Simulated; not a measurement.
**Where V_Br puts its levels in the gap of KBr (Fm-3m)**

Charge states of V_Br in KBr (Fm-3m), set against the band edges. Model: a cell of 54 host atoms with 1 Br taken out.

Program: an electronic-structure code. Level of theory: place-levels on HSE06 runs: charge-transition levels and formation energies with image-charge correction and potential alignment at the atomic sites; PAW set soft_1. Results are calculated unless marked as measured.

In doubt: a hybrid run on one k-point (in some of the runs), which bears on gaps, levels and energies.

## (1) The starting structure

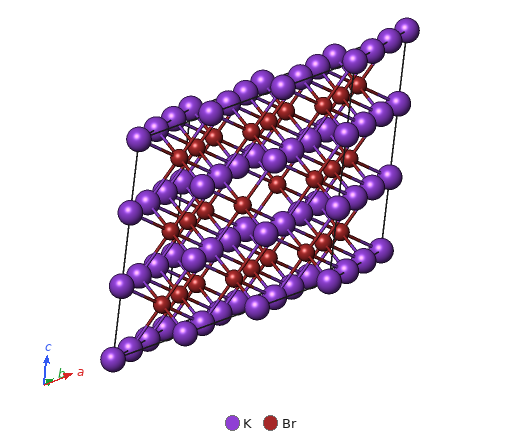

The cell as given, slightly off an axis (potassium purple, bromine red). Bonds to atoms that aren't drawn are left out. Some periodic images of atoms are drawn too.

The cell holds 53 atoms: 27 K and 26 Br. Cell: a = 13.895 Å, b = 13.895 Å, c = 13.895 Å, α = 60.0°, β = 60.0°, γ = 60.0°. It derives from KBr (space group Fm-3m). Nearest the centre at fractional (0.500, 0.500, 0.500): K46 at 3.27 Å, K50 at 3.27 Å, K34 at 3.27 Å, K28 at 3.27 Å, K44 at 3.27 Å, K32 at 3.27 Å, Br10 at 4.63 Å, Br22 at 4.63 Å.

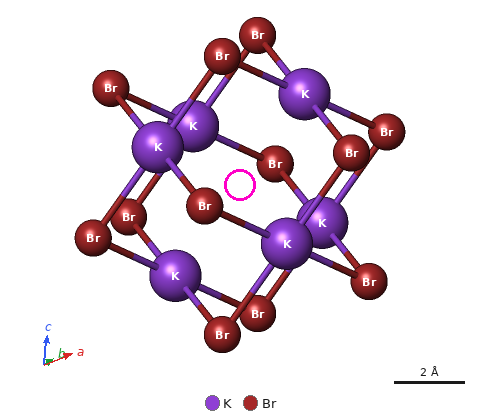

The atoms within 5 Å of the centre. A ring marks the centre wherever it is empty.

Structure file:

```xyz
53
Lattice="0.0000 9.8249 9.8249 9.8249 0.0000 9.8249 9.8249 9.8249 0.0000" Properties=species:S:1:pos:R:3 pbc="T T T"
K     0.0000    0.0000    0.0000
Br    3.2750    3.2750    3.2750
K     3.2750    3.2750    0.0000
Br    6.5499    6.5499    3.2750
K     6.5499    6.5499    0.0000
Br    9.8249    9.8249    3.2750
K     3.2750    0.0000    3.2750
Br    6.5499    3.2750    6.5499
K     6.5499    3.2750    3.2750
Br    9.8249    6.5499    6.5499
K     9.8249    6.5499    3.2750
Br   13.0999    9.8249    6.5499
K     6.5499    0.0000    6.5499
Br    9.8249    3.2750    9.8249
K     9.8249    3.2750    6.5499
Br   13.0999    6.5499    9.8249
K    13.0999    6.5499    6.5499
Br   16.3748    9.8249    9.8249
K     0.0000    3.2750    3.2750
Br    3.2750    6.5499    6.5499
K     3.2750    6.5499    3.2750
Br    6.5499    9.8249    6.5499
K     6.5499    9.8249    3.2750
Br    9.8249   13.0999    6.5499
K     3.2750    3.2750    6.5499
Br    6.5499    6.5499    9.8249
K     6.5499    6.5499    6.5499
K     9.8249    9.8249    6.5499
Br   13.0999   13.0999    9.8249
K     6.5499    3.2750    9.8249
Br    9.8249    6.5499   13.0999
K     9.8249    6.5499    9.8249
Br   13.0999    9.8249   13.0999
K    13.0999    9.8249    9.8249
Br   16.3748   13.0999   13.0999
K     0.0000    6.5499    6.5499
Br    3.2750    9.8249    9.8249
K     3.2750    9.8249    6.5499
Br    6.5499   13.0999    9.8249
K     6.5499   13.0999    6.5499
Br    9.8249   16.3748    9.8249
K     3.2750    6.5499    9.8249
Br    6.5499    9.8249   13.0999
K     6.5499    9.8249    9.8249
Br    9.8249   13.0999   13.0999
K     9.8249   13.0999    9.8249
Br   13.0999   16.3748   13.0999
K     6.5499    6.5499   13.0999
Br    9.8249    9.8249   16.3748
K     9.8249    9.8249   13.0999
Br   13.0999   13.0999   16.3748
K    13.0999   13.0999   13.0999
Br   16.3748   16.3748   16.3748
```

The host's dielectric constants go in as inputs: 2.62 for the electrons alone, 5.31 with the ions, from a response run on this crystal (DFPT, PBEsol) at that run's own cell.

The cell's shortest repeat is 13.9 Å.

## (2) Charge states

Levels follow from differences of total energies between charge states, each relaxed by itself.

Random displacements of about 0.05 Å break the site symmetry at the start, so that the relaxation can reach a distorted minimum if there is one. Forces are taken at one point at (¼, ¼, ¼). The cell holds 1 electron more than the neutral one, with a uniform background that keeps it neutral on the whole.

One state's input; the others differ in charge, spin, start and seed, and in occupations where the table says so.

The input, qm1.relax/input.yaml:

```yaml
crystal:
  lattice:
    - [0.0, 3.27496591, 3.27496591]
    - [3.27496591, 0.0, 3.27496591]
    - [3.27496591, 3.27496591, 0.0]
  atoms:
    - { symbol: K, position: [0.0, 0.0, 0.0] }
    - { symbol: Br, position: [0.5, 0.5, 0.5] }
  supercell: [3, 3, 3]
  defects: [{ vacancy: 27 }]
total_charge: -1
basis:
  ecutwfc: 420
  xc_grid: 2
hamiltonian:
  xc: pbesol
  pseudopotentials: { kind: paw, paw: { folder: soft_1 }, xc_functional: pbe }
kpoints:
  mp_grid: { grid: [1, 1, 1], shift: [0.25, 0.25, 0.25] }
scf:
  occupations: { method: fixed }
  max_iter: 100
output:
  forces: true
  charged_corrections:
    epsilon: 2.62
    static_epsilon: 5.31
    defect_position: [0.5, 0.5, 0.5]
relax:
  f_tol: 0.02
  max_steps: 60
  random_displacement: { amplitude: 0.05, seed: 6243 }
checkpoint:
  write: "../qm1.relax.run"
  compress: false
  write_wavefunctions: true
  write_every: 100000
```

Started as:

```bash
> dft run input.yaml --threads 4 --pin off --max-ram 14131MiB --backend cpu --events-out ev --progress --plain --runs-dir out
```

Exact exchange opens the gap and lessens the self-interaction that spreads bound carriers; this run is a single point that starts from the saved hybrid relaxation.

The run of this state that the levels use, under HSE06:

The input, qm1.hybq/input.yaml:

```yaml
crystal:
  checkpoint: "../qm1.hrelax.run"
  host: checkpoint
total_charge: -1
basis:
  ecutwfc: 420
  xc_grid: 2
hamiltonian:
  xc: hse06
  pseudopotentials: { kind: paw, paw: { folder: soft_1 } }
kpoints:
  mp_grid: { grid: [1, 1, 1], shift: [0.25, 0.25, 0.25] }
scf:
  occupations: { method: fixed }
  max_iter: 100
output:
  forces: true
  charged_corrections:
    epsilon: 2.62
    static_epsilon: 5.31
    defect_position: [0.5, 0.5, 0.5]
  eigenvalues: true
  eigenstates: { localisation: true }
  populations: true
checkpoint:
  read: "../qm1.hrelax.run"
  write: "../qm1.hybq.run"
  compress: false
  write_wavefunctions: false
  write_every: 100000
```

Relaxations under PBEsol at one point at (¼, ¼, ¼); times on 4 threads of Arm Neoverse V1, shared host:

| charge | moment (μB) | occupations | outcome | steps | largest displacement against the far atoms (Å) | time |
| --- | --- | --- | --- | --- | --- | --- |
| −1 | 0 | fixed | converged | 3 | 0.05 | 78 s |
| 0 | 1 | fixed | converged | 3 | 0.04 | 2.6 min |
| +1 | 0 | fixed | converged | 4 | 0.24 | 90 s |

Relaxations under HSE06 at the zone centre alone; times on 4 threads of Arm Neoverse V1, shared host:

| charge | moment (μB) | occupations | outcome | steps | largest displacement against the far atoms (Å) | time |
| --- | --- | --- | --- | --- | --- | --- |
| −1 | 0 | fixed | converged | 2 | 0.09 | 6.2 min |
| 0 | 1 | fixed | converged | 2 | 0.01 | 12 min |
| +1 | 0 | fixed | converged | 2 | 0.21 | 6.1 min |

Single points under HSE06 at one point at (¼, ¼, ¼); times on 4 threads of Arm Neoverse V1, shared host:

| charge | moment (μB) | occupations | outcome | time |
| --- | --- | --- | --- | --- |
| −1 | 0 | fixed | converged | 12 min |
| 0 | 1 | fixed | converged | 20 min |
| +1 | 0 | fixed | converged | 9 min |

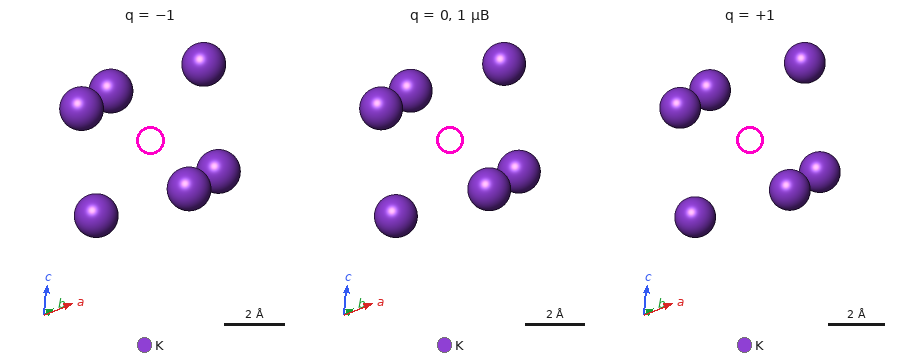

The structures near the centre after relaxation with HSE06, by charge. A ring marks the centre wherever it is empty. Bonds to atoms that aren't drawn are left out.

Distances (Å) from the ideal centre to the nearest atoms after relaxation with HSE06:

| charge | moment (μB) | 1. | 2. | 3. | 4. | 5. | 6. |
| --- | --- | --- | --- | --- | --- | --- | --- |
| −1 | 0 | K 3.18 | K 3.19 | K 3.19 | K 3.19 | K 3.19 | K 3.19 |
| 0 | 1 | K 3.27 | K 3.27 | K 3.27 | K 3.28 | K 3.28 | K 3.28 |
| +1 | 0 | K 3.48 | K 3.49 | K 3.49 | K 3.49 | K 3.49 | K 3.49 |

## (3) Placing the levels, HSE06

A charged cell interacts with its images and the background, and its potential has another zero than the host's. place-levels removes the first by a point-charge model, screened by the static dielectric constant since the ions have relaxed around the charge, and the second by comparing potentials at atoms far from the defect.

The host is a run of the defect-free crystal in the same cutoffs, grids and k-points, so that basis and sampling errors cancel in part in the differences. The host is run in a cell of 2 atoms on a matching mesh. Its band edges are searched through the zone by a band path, so the gap is smaller than, or equal to, that on the mesh. Chemical potentials are energies per atom of Br (solid Br2 (Cmce)), run with the same functional and cutoff.

The input, levels.hybq.yaml:

```yaml
host:
  run: host.hybq.run
states: [qm1.hybq.run, q0_M1.hybq.run, qp1.hybq.run]
geometry_from:
  qm1.hybq.run: qm1.hrelax.run
  q0_M1.hybq.run: q0_M1.hrelax.run
  qp1.hybq.run: qp1.hrelax.run
chemical_potentials:
  Br:
    energy: -2784.908707
    dataset: "<sha256 of the dataset>"
```

Started as:

```bash
> dft place-levels levels.hybq.yaml -- --threads 4 --pin off --max-ram 14131MiB
```

Numbers of over 12 decimals in the logs are rounded to 6 here.

The log of the run:

```text
[... repeated set-up lines and file paths are left out, and long positions are rounded to six places ...]
(+1/0) 4.438 eV above the valence edge, 1.229 eV under the conduction edge
(0/-1) 5.581 eV above the valence edge, 0.086 eV under the conduction edge
formation energy of charge +1: -0.191 eV with the Fermi level at the valence edge
formation energy of charge 0: +4.247 eV with the Fermi level at the valence edge
formation energy of charge -1: +9.828 eV with the Fermi level at the valence edge
  edges by hse06, gap 5.667 eV; the host is sampled to repeats of 13.89 Å
  the defect's cells are sampled to repeats of 13.89 Å, like sampling
  charge +1: -114055.5245 eV with its correction of +0.187 eV, at epsilon 5.31, aligned at sites: -0.1292 eV, mean over 21 atomic sites at or beyond 6.95 Å from the defect at [0.5000, 0.5000, 0.5000], with -0.000000 for the charge's moments and without [...]
  charge 0: +0.000 eV for its dipole among its images, +0.000 omitted
  charge -1: -114044.7514 eV with its correction of +0.401 eV, at epsilon 5.31, aligned at sites: -0.0842 eV, mean over 21 atomic sites at or beyond 6.95 Å from the defect at [0.5000, 0.5000, 0.5000], with +0.000000 for the charge's moments and without [...]
  of the host: (host) hybrid's levels can ripple along a path where its exchange mesh is coarse, and an extremum then takes the crest, of which none of its warnings tells: converge the edges in the exchange mesh (kpoints.mp_grid)
  of states[2] (qp1.hybq.run): how wide its charge is, is not read beside other atoms or cores, and a band state would take no correction. [...]
  of states[1] (q0_M1.hybq.run): its alignment with the host at atomic sites is doubtful: the cell is too small to show whether the defect's potential has decayed: take a larger one; stability_check_not_made; [...]
  of states[0] (qm1.hybq.run): how wide its charge is, is not read beside other atoms or cores, and a band state would take no correction. [...]
```

Wall time 0.19 s (4 threads of Arm Neoverse V1, shared host).

Levels between the charges placed, in eV above the valence top:

|  | gap (eV) | (+1/0) | (0/−1) |
| --- | --- | --- | --- |
| HSE06 | 5.67 | 4.44 | 5.58 |

Corrections by state:

| charge | moment (μB) | image terms and alignment (eV) | band filling (eV) | ε used | over the lowest of its charge, as the program ranks them, band filling apart (eV) |
| --- | --- | --- | --- | --- | --- |
| +1 | 0.0 | 0.187 | - | 5.31 | 0.000 |
| 0 | 1.0 | 0.000 | - | - | 0.000 |
| −1 | 0.0 | 0.401 | - | 5.31 | 0.000 |

From the program's caveats on the states, each cut to its opening words:

- charge +1, −1: how wide its charge is, is not read beside other atoms or cores, and a band state would take no correction
- charge +1, 0 (1 μB), −1: its alignment with the host at atomic sites is doubtful: the cell is too small to show whether the defect's potential has decayed: take a larger one
- charge 0 (1 μB): flagged: stability check not made

Chemical potentials of the elements' reference phases, run alike. Formation energies (elemental references), with the Fermi level at the valence top and at the conduction bottom (gap 5.67 eV):

| charge | at valence top (eV) | at conduction bottom (eV) | correction included (eV) |
| --- | --- | --- | --- |
| +1 | -0.19 | 5.48 | 0.19 |
| 0 | 4.25 | 4.25 | 0.00 |
| −1 | 9.83 | 4.16 | 0.40 |

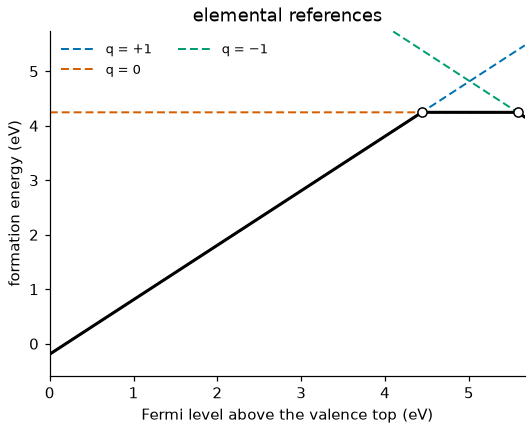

Formation energy against Fermi level; the thick line follows the lowest charge state and circles mark the transition levels.

Charge transition levels, in eV, zero at the valence-band top of the host:

|  | conduction bottom | valence top |
| --- | --- | --- |
| V_Br | 5.67 | 0.00 |

|  | level | energy (eV) |
| --- | --- | --- |
| V_Br | (+1/0) | 4.44 |
| V_Br | (0/−1) | 5.58 |

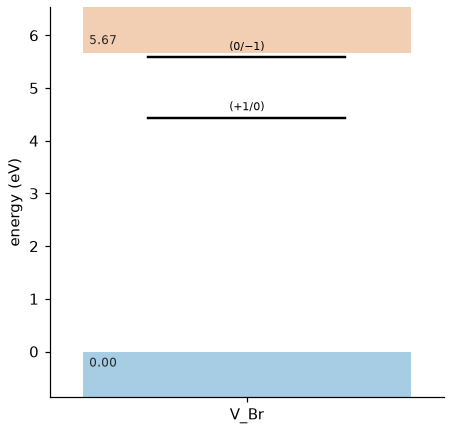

Charge transition levels. Shaded: valence and conduction bands.

## (4) Outcome

- gap of the host: 5.67 eV (HSE06)
- level (plus 1/0): 4.44 eV above the valence top
- level (0/minus 1): 5.58 eV above the valence top
- lowest of the charges placed, just above the valence top (0.02 eV): +1
- lowest of the charges placed, just below the conduction bottom (0.02 eV): −1
- lowest formation energy at mid-gap of the charges run, elemental references: 2.64 eV

In words: Of the charges placed (−1, 0 and +1), the lowest changes at 4.44 eV (+1/0) and 5.58 eV (0/−1) above the valence top, in a gap of 5.67 eV. (0/−1) lies nearer to a band edge than the share of the finite-size correction in it (0.40 eV), and that correction holds for a localised charge alone. (0/−1) lies 0.09 eV from a band edge, less than the doubt on such levels. Charges above +1 and below −1 were not placed, so these runs say nothing of levels that involve them. States placed: +1 at 0 μB; 0 at 1 μB; −1 at 0 μB. Other spin states or structures, where not listed, weren't placed. The program doubts the alignment of potentials for at least one state, a sign that the cell is small. What this leaves open: one k-point off the zone centre stands for the whole zone.

[Logs are printed without paths, hosts, clocks, repeated set-up lines and the standing remarks that a program may print on its own settings, such as how far it seeks lower states.]

[Hosts, paths, dates, database ids (printed as entryN), source tags and the programs' standing remarks are cut or masked in the printed files.]

[Where a table of states has a column of steps, it counts the stored structures, which are thinned; the runs took as many ionic steps or more.]

[A defect's name tells the site on which it was built; relaxed atoms can leave that site.]

[For some hosts the program warned that the k-mesh of the response run may be too coarse for force constants and the static dielectric constant; such warnings are not shown here.]
